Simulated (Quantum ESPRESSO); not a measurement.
# Electron bands of C

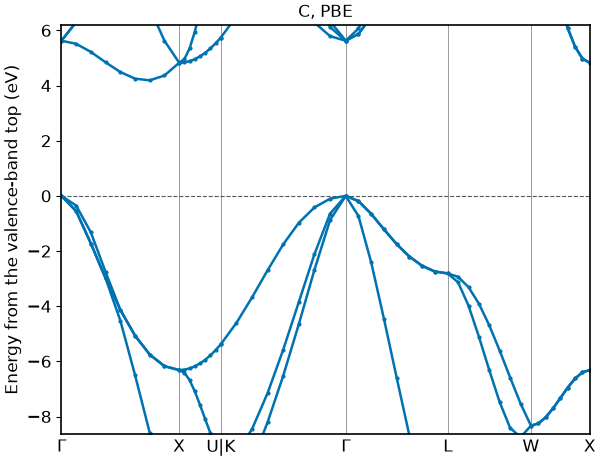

Diamond (C) in the cubic space group Fd3̄m, a = 3.567 Å. These bands were taken from a PBE calculation by Quantum ESPRESSO (a plane-wave cutoff of 1007 eV). Dots are the computed points. Zero is the top of the valence band.

Along this path the valence-band top lies at Γ and the conduction-band bottom between X and Γ (about 25 % of the way from X). The gap between them is 4.19 eV and indirect; the smallest vertical gap is 5.63 eV, at Γ. Gaps from PBE tend to fall short of measured ones, often by a third or more.

| point | highest filled (eV) | lowest empty (eV) | difference (eV) |
| --- | --- | --- | --- |
| Γ | 0.00 | 5.63 | 5.63 |
| X | −6.32 | 4.83 | 11.14 |
| U | −5.38 | 5.74 | 11.12 |
| K | −5.38 | 5.74 | 11.12 |
| L | −2.81 | 8.52 | 11.33 |
| W | −8.33 | 10.68 | 19.02 |

Some of these levels lie outside the frame of the plot.

Measured cost of this study's runs, whether or not they are used above (Quantum ESPRESSO's pw.x, PBE, C, 2 atoms, cutoff 74 Ry), all on 8 MPI ranks of Arm Neoverse V1, shared host:

| run | k-mesh | wall time |
| --- | --- | --- |
| SCF | 10×10×10 | 3.1 s |
| bands at fixed density | – | 1.2 s |

Each time is that of one step. Some steps read the files of earlier runs, which need not all be listed here.

[This study's Quantum ESPRESSO runs used version 7.5.]
